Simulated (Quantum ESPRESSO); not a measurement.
# Neighbours in ScS, shell by shell

ScS, cubic, space group Fm3̄m (No. 225), a = 5.145 Å. Cell and atoms were relaxed with PBEsol in Quantum ESPRESSO.

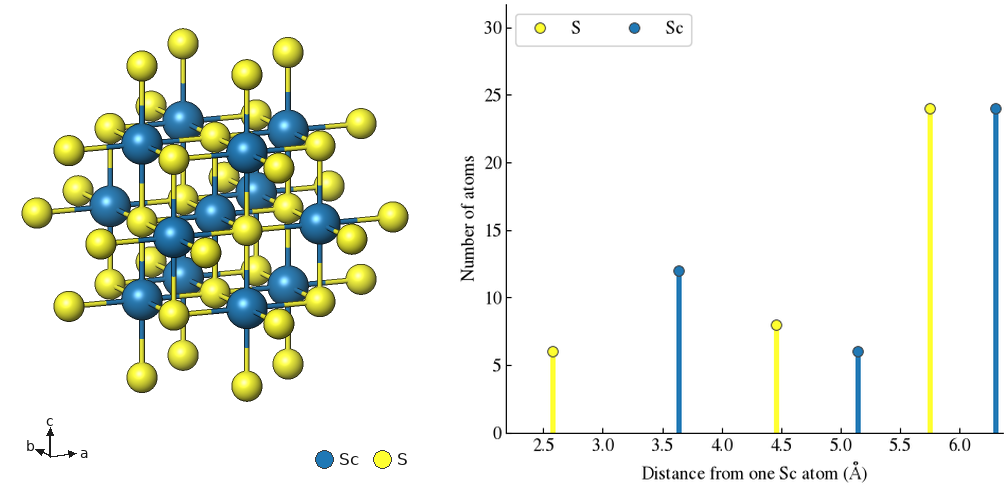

Counting outward from one Sc, the atoms come in shells: 6 S at 2.57 Å, 12 Sc at 3.64 Å, 8 S at 4.46 Å and 6 Sc at 5.15 Å. These are the distances at which a pair distribution function of the crystal peaks. The nearest other Sc atoms lie 3.64 Å away, 1.41 times as far as the first shell.

| distance (Å) | element | atoms |
| --- | --- | --- |
| 2.573 | S | 6 |
| 3.638 | Sc | 12 |
| 4.456 | S | 8 |
| 5.145 | Sc | 6 |
| 5.752 | S | 24 |
| 6.302 | Sc | 24 |

Run time: 23 s on 4 MPI ranks of Arm Neoverse V2, shared host (Quantum ESPRESSO's pw.x, cell relaxation, PBEsol, ScS, 2 atoms, k-mesh 10×10×10, cutoff 1061.2 eV).

[This study's Quantum ESPRESSO runs used version 7.5.]
